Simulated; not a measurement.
# SrAuSi₃ seen along its three axes

SrAuSi₃ in the tetragonal space group I4mm; a = 4.395 Å and c = 9.845 Å. The picture shows the structure after relaxing cell and atoms with PBEsol.

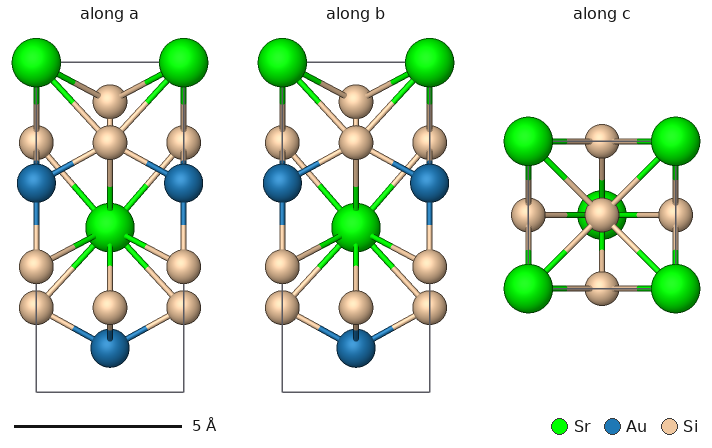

Down c the outline of the cell is a square, 4.39 Å on a side. The other two views show the cell's height c = 9.84 Å.

Atoms that lie behind one another merge in such a view: the 23 balls drawn show at 15 places down a, 15 places down b and 9 places down c.

Measured cost: 53 s on 4 threads of Arm Neoverse V2, shared host (cell relaxation, PBEsol, SrSi3Au, 5 atoms, k-mesh 13×13×13, cutoff 420 eV).
